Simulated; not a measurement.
**FH5N3V: a spread of methods and bases**

How do the results and run time of FH5N3V respond when the settings are drawn wide?

Method: the settings change from run to run; program: unnamed code, Gaussian basis.

### 1 The relaxed structure

An earlier PBE0-D4 in a triple-zeta def2 set relaxation fixed the geometry.

SMILES `[NH]=[V]([NH2])([NH2])[F]`, 10 atoms, charge 0, spin multiplicity 1.

Atoms are counted from 1 here; the program's logs count them from 0.

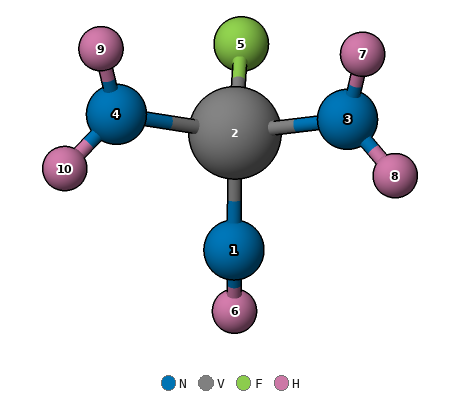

The geometry (nitrogen blue, vanadium grey, fluorine green, hydrogen pink); atoms are numbered from 1 in the order of the file.

Coordinates:

```mol
FH5N3V
  3D, bonds by distance, orders not assigned

 10  9  0  0  0  0  0  0  0  0999 V2000
   -1.2742    0.6952    0.8567 N   0  0
   -0.3777   -0.0222   -0.2701 V   0  0
    0.2521   -1.5513    0.5070 N   0  0
    0.9537    1.1659   -0.6638 N   0  0
   -1.2356   -0.4362   -1.7450 F   0  0
   -2.0856    1.1009    1.3054 H   0  0
    0.9226   -2.1498    0.0435 H   0  0
    0.1030   -1.8334    1.4620 H   0  0
    1.7191    0.9268   -1.2800 H   0  0
    1.1059    2.0530   -0.2126 H   0  0
  1  2  8  0
  2  3  8  0
  2  4  8  0
  2  5  8  0
  1  6  8  0
  3  7  8  0
  3  8  8  0
  4  9  8  0
  4 10  8  0
M  END
```

### 2 PBE0/def2-mTZVP

Set apart from the defaults: atoms shaken by 0.08 Å, the search for lower states set to full.

File in.yaml:

```yaml
crystal:
  periodic: [false, false, false]
  atoms:
    - {symbol: N, position_ang: [-1.347820, 0.730513, 0.930766]}
    - {symbol: V, position_ang: [-0.413963, -0.018280, -0.205891]}
    - {symbol: N, position_ang: [0.231829, -1.592659, 0.616426]}
    - {symbol: N, position_ang: [0.980042, 1.245903, -0.527457]}
    - {symbol: F, position_ang: [-1.260263, -0.432755, -1.811735]}
    - {symbol: H, position_ang: [-2.125406, 1.023314, 1.346413]}
    - {symbol: H, position_ang: [0.973161, -2.114347, 0.133363]}
    - {symbol: H, position_ang: [0.136873, -1.846452, 1.392257]}
    - {symbol: H, position_ang: [1.774579, 0.952129, -1.266884]}
    - {symbol: H, position_ang: [1.128299, 2.104363, -0.188881]}
basis:
  gaussian: {orbitals: def2-mTZVP}
hamiltonian: {xc: {name: PBE0}}
scf: {lower_state_search: full}
```

Started as:

```console
dft run in.yaml --threads 4 --pin off --events-out ev --progress --plain --max-ram 10444MiB
```

Standard output:

```text
Functional definition: PBE0
  name "PBE0"
  cite "Adamo & Barone, J. Chem. Phys. 110, 6158 (1999) doi:10.1063/1.478522"
  cite "Perdew, Burke & Ernzerhof, Phys. Rev. Lett. 77, 3865 (1996) doi:10.1103/PhysRevLett.77.3865"
  parent pbe
  parameter a = 0.25
  parameter kappa = 0.804
  parameter beta = 0.06672455060314922
  exchange = (1 - a)*pbe_x(kappa = kappa, mu = beta*pi^2/3) + a*exact_x
  correlation = pbe_c(beta = beta)
1181 factors; their error is unknown
mean field evaluation 1: about -32913.6718 eV, gradient 1.3e2 eV
mean field evaluation 2: about -32391.8993 eV, gradient 5.9e2 eV
mean field evaluation 4: about -32943.2008 eV, gradient 4.0e1 eV
mean field evaluation 8: about -32945.3900 eV, gradient 5.4e-1 eV
mean field evaluation 16: about -32945.4657 eV, gradient 3.0e-3 eV
mean field evaluation 32: about -32892.7962 eV, gradient 1.1e2 eV
mean field evaluation 64: about -32945.1552 eV, gradient 6.4e0 eV
mean field evaluation 96: about -32945.3433 eV, gradient 5.5e0 eV
mean field -32945.46571444 eV, -1210.7235337669 hartree, gradient 3.2e-5 eV, S^2 0.000000; 3 other end points of the search recorded, 0 dependent functions left out
reference -32945.46574408 eV, -1210.7235348562 hartree; 29, 29 occupied and 95, 95 virtual orbitals, 1181 factors
Total energy: -32945.46574408 eV, -1210.7235348562 hartree
```

It took 4.7 s on 4 threads of Arm Neoverse V1, shared host; peak memory 0.35 GiB.

### 3 CAM-B3LYP/cc-pVTZ

Options: high accuracy.

File in.yaml:

```yaml
crystal:
  periodic: [false, false, false]
  atoms:
    - {symbol: N, position_ang: [-1.274244, 0.695160, 0.856699]}
    - {symbol: V, position_ang: [-0.377700, -0.022208, -0.270102]}
    - {symbol: N, position_ang: [0.252096, -1.551285, 0.507037]}
    - {symbol: N, position_ang: [0.953682, 1.165865, -0.663779]}
    - {symbol: F, position_ang: [-1.235617, -0.436197, -1.745003]}
    - {symbol: H, position_ang: [-2.085612, 1.100917, 1.305376]}
    - {symbol: H, position_ang: [0.922611, -2.149844, 0.043454]}
    - {symbol: H, position_ang: [0.103012, -1.833441, 1.461955]}
    - {symbol: H, position_ang: [1.719117, 0.926833, -1.280021]}
    - {symbol: H, position_ang: [1.105854, 2.053001, -0.212617]}
basis:
  gaussian: {orbitals: cc-pVTZ}
hamiltonian: {xc: {name: CAM-B3LYP}}
accuracy: high
output: {forces: true}
```

The command is unchanged.

Standard output (excerpt; [...] marks lines left out):

```text
Functional definition: CAM-B3LYP
  name "CAM-B3LYP"
  cite "Yanai, Tew & Handy, Chem. Phys. Lett. 393, 51 (2004) doi:10.1016/j.cplett.2004.06.011"
  cite "Iikura, Tsuneda, Yanai & Hirao, J. Chem. Phys. 115, 3540 (2001) doi:10.1063/1.1383587"
  cite "Becke, Phys. Rev. A 38, 3098 (1988) doi:10.1103/PhysRevA.38.3098"
  cite "Lee, Yang & Parr, Phys. Rev. B 37, 785 (1988) doi:10.1103/PhysRevB.37.785"
  cite "Vosko, Wilk & Nusair, Can. J. Phys. 58, 1200 (1980) doi:10.1139/p80-159"
[...]
  # Exact exchange under (alpha + beta erf(omega r))/r, Becke's under what is left of 1/r.
[...]
4651 factors; integrals over basis functions are off by at most 8.5e-9 eV
601 factors; integrals over basis functions are off by at most 1.8e-9 eV
[...]
Atom 0 at    -1.274244     0.695160     0.856699 Å, force    -0.057963     0.012558    -0.012212 eV/Å
Atom 1 at    -0.377700    -0.022208    -0.270102 Å, force    -0.035415     0.064659     0.129683 eV/Å
Atom 2 at     0.252096    -1.551285     0.507037 Å, force     0.045182    -0.131404     0.036770 eV/Å
Atom 3 at     0.953682     1.165865    -0.663779 Å, force     0.101255     0.084682    -0.055168 eV/Å
Atom 4 at    -1.235617    -0.436197    -1.745003 Å, force    -0.050097    -0.025707    -0.089985 eV/Å
Atom 5 at    -2.085612     1.100917     1.305376 Å, force     0.018697    -0.010178    -0.008101 eV/Å
Atom 6 at     0.922611    -2.149844     0.043454 Å, force    -0.023491     0.016124     0.016594 eV/Å
Atom 7 at     0.103012    -1.833441     1.461955 Å, force     0.017383     0.003797    -0.024105 eV/Å
Atom 8 at     1.719117     0.926833    -1.280021 Å, force    -0.025574     0.011407     0.018047 eV/Å
Atom 9 at     1.105854     2.053001    -0.212617 Å, force     0.010024    -0.025937    -0.011522 eV/Å
Dipole moment:     0.387370     0.062014     0.375634 e Å
```

It took 37 s on 4 threads of Arm Neoverse V1, shared host; peak memory 2.4 GiB.

Largest force 0.149 eV/Å, dipole 2.61 D.

### 4 SVWN5/def2-TZVPD

This run has atoms shaken by 0.08 Å.

File in.yaml:

```yaml
crystal:
  periodic: [false, false, false]
  atoms:
    - {symbol: N, position_ang: [-1.211578, 0.742044, 0.858182]}
    - {symbol: V, position_ang: [-0.308170, -0.084420, -0.278065]}
    - {symbol: N, position_ang: [0.332588, -1.454009, 0.363740]}
    - {symbol: N, position_ang: [0.856704, 1.071525, -0.670482]}
    - {symbol: F, position_ang: [-1.231354, -0.418974, -1.862082]}
    - {symbol: H, position_ang: [-1.923698, 1.103628, 1.295090]}
    - {symbol: H, position_ang: [0.863791, -2.040604, -0.033270]}
    - {symbol: H, position_ang: [0.083034, -1.743678, 1.429550]}
    - {symbol: H, position_ang: [1.707446, 1.017368, -1.300738]}
    - {symbol: H, position_ang: [1.051627, 1.983270, -0.253292]}
basis:
  gaussian: {orbitals: def2-TZVPD}
hamiltonian: {xc: {name: SVWN5}}
```

The command is unchanged.

Standard output:

```text
Functional definition: SVWN5
  name "SVWN5"
  cite "Dirac, Proc. Camb. Phil. Soc. 26, 376 (1930) doi:10.1017/S0305004100016108"
  cite "Slater, Phys. Rev. 81, 385 (1951) doi:10.1103/PhysRev.81.385"
  cite "Vosko, Wilk & Nusair, Can. J. Phys. 58, 1200 (1980) doi:10.1139/p80-159"
  exchange = slater_x
  correlation = vwn5_c
1442 factors; their error is unknown
mean field evaluation 1: about -32821.6269 eV, gradient 1.3e2 eV
mean field evaluation 2: about -32491.7586 eV, gradient 4.8e2 eV
mean field evaluation 4: about -32811.0060 eV, gradient 1.7e2 eV
mean field evaluation 8: about -32849.7765 eV, gradient 3.4e-1 eV
mean field -32849.77660620 eV, -1207.2070238994 hartree, gradient 1.0e-5 eV, S^2 0.000000; 0 other end points of the search recorded, 0 dependent functions left out
reference -32849.77666977 eV, -1207.2070262358 hartree; 29, 29 occupied and 215, 215 virtual orbitals, 1442 factors
Total energy: -32849.77666977 eV, -1207.2070262358 hartree
```

It took 1.9 s on 4 threads of Arm Neoverse V1, shared host; peak memory 0.35 GiB.

### 5 CAM-B3LYP/STO-3G

Set apart from the defaults: multiplicity 3, a point charge of 0.50 e beside it.

File in.yaml:

```yaml
crystal:
  periodic: [false, false, false]
  atoms:
    - {symbol: N, position_ang: [-1.274244, 0.695160, 0.856699]}
    - {symbol: V, position_ang: [-0.377700, -0.022208, -0.270102]}
    - {symbol: N, position_ang: [0.252096, -1.551285, 0.507037]}
    - {symbol: N, position_ang: [0.953682, 1.165865, -0.663779]}
    - {symbol: F, position_ang: [-1.235617, -0.436197, -1.745003]}
    - {symbol: H, position_ang: [-2.085612, 1.100917, 1.305376]}
    - {symbol: H, position_ang: [0.922611, -2.149844, 0.043454]}
    - {symbol: H, position_ang: [0.103012, -1.833441, 1.461955]}
    - {symbol: H, position_ang: [1.719117, 0.926833, -1.280021]}
    - {symbol: H, position_ang: [1.105854, 2.053001, -0.212617]}
basis:
  gaussian: {orbitals: STO-3G, point_charges: [{charge: 0.50, position_ang: [5.762, -0.895, -0.332]}]}
magnetization: {spin_polarized: true, initial_magnetization: 2}
hamiltonian: {xc: {name: CAM-B3LYP}}
```

Same command.

Standard output (excerpt; [...] marks lines left out):

```text
Functional definition: CAM-B3LYP
  name "CAM-B3LYP"
  cite "Yanai, Tew & Handy, Chem. Phys. Lett. 393, 51 (2004) doi:10.1016/j.cplett.2004.06.011"
  cite "Iikura, Tsuneda, Yanai & Hirao, J. Chem. Phys. 115, 3540 (2001) doi:10.1063/1.1383587"
  cite "Becke, Phys. Rev. A 38, 3098 (1988) doi:10.1103/PhysRevA.38.3098"
  cite "Lee, Yang & Parr, Phys. Rev. B 37, 785 (1988) doi:10.1103/PhysRevB.37.785"
  cite "Vosko, Wilk & Nusair, Can. J. Phys. 58, 1200 (1980) doi:10.1139/p80-159"
[...]
  # Exact exchange under (alpha + beta erf(omega r))/r, Becke's under what is left of 1/r.
[...]
599 factors; integrals over basis functions are off by at most 5.0e-4 eV
182 factors; integrals over basis functions are off by at most 1.6e-6 eV
[...]
mean field -32587.29830197 eV, -1197.5611241332 hartree, gradient 6.3e-6 eV, S^2 2.003466; 6 other end points of the search recorded, 0 dependent functions left out
reference -32587.29840581 eV, -1197.5611279493 hartree; 30, 28 occupied and 13, 15 virtual orbitals, 599 factors
Total energy: -32587.29840581 eV, -1197.5611279493 hartree
```

Run time: 7.5 s. Hardware: 4 threads of Arm Neoverse V1, shared host.

⟨S²⟩ 2.003.

### 6 PBE0/def2-TZVP

in.yaml: that of step 5 with these lines changed.

```diff
@@ -14,4 +14,4 @@
 basis:
-  gaussian: {orbitals: STO-3G, point_charges: [{charge: 0.50, position_ang: [5.762, -0.895, -0.332]}]}
-magnetization: {spin_polarized: true, initial_magnetization: 2}
-hamiltonian: {xc: {name: CAM-B3LYP}}
+  gaussian: {orbitals: def2-TZVP}
+hamiltonian: {xc: {name: PBE0}}
+output: {forces: true}
```

Launched as before.

Standard output (excerpt; [...] marks lines left out):

```text
Functional definition: PBE0
  name "PBE0"
  cite "Adamo & Barone, J. Chem. Phys. 110, 6158 (1999) doi:10.1063/1.478522"
  cite "Perdew, Burke & Ernzerhof, Phys. Rev. Lett. 77, 3865 (1996) doi:10.1103/PhysRevLett.77.3865"
  parent pbe
[...]
1348 factors; their error is unknown
[...]
mean field -32948.48949618 eV, -1210.8346556962 hartree, gradient 3.3e-5 eV, S^2 0.000000; 0 other end points of the search recorded, 0 dependent functions left out
[...]
reference -32948.48953001 eV, -1210.8346569396 hartree; 29, 29 occupied and 170, 170 virtual orbitals, 1348 factors
Total energy: -32948.48953001 eV, -1210.8346569396 hartree
Atom 0 at    -1.274244     0.695160     0.856699 Å, force    -0.009453     0.011530     0.014649 eV/Å
Atom 1 at    -0.377700    -0.022208    -0.270102 Å, force     0.002476    -0.006817    -0.013459 eV/Å
Atom 2 at     0.252096    -1.551285     0.507037 Å, force     0.002786    -0.016439     0.003578 eV/Å
Atom 3 at     0.953682     1.165865    -0.663779 Å, force     0.009958     0.010773    -0.007240 eV/Å
Atom 4 at    -1.235617    -0.436197    -1.745003 Å, force    -0.006519    -0.002717    -0.010503 eV/Å
Atom 5 at    -2.085612     1.100917     1.305376 Å, force    -0.010588     0.003926     0.006929 eV/Å
Atom 6 at     0.922611    -2.149844     0.043454 Å, force     0.005111    -0.005007    -0.002082 eV/Å
Atom 7 at     0.103012    -1.833441     1.461955 Å, force    -0.001182    -0.002656     0.008655 eV/Å
Atom 8 at     1.719117     0.926833    -1.280021 Å, force     0.005502    -0.000705    -0.004392 eV/Å
Atom 9 at     1.105854     2.053001    -0.212617 Å, force     0.001909     0.008112     0.003867 eV/Å
Dipole moment:     0.404143     0.059742     0.380385 e Å
```

Wall time 3.7 s (4 threads of Arm Neoverse V1, shared host); peak memory 0.54 GiB.

Largest force 0.021 eV/Å, dipole 2.68 D.

(Continued in part 2 of 2.)
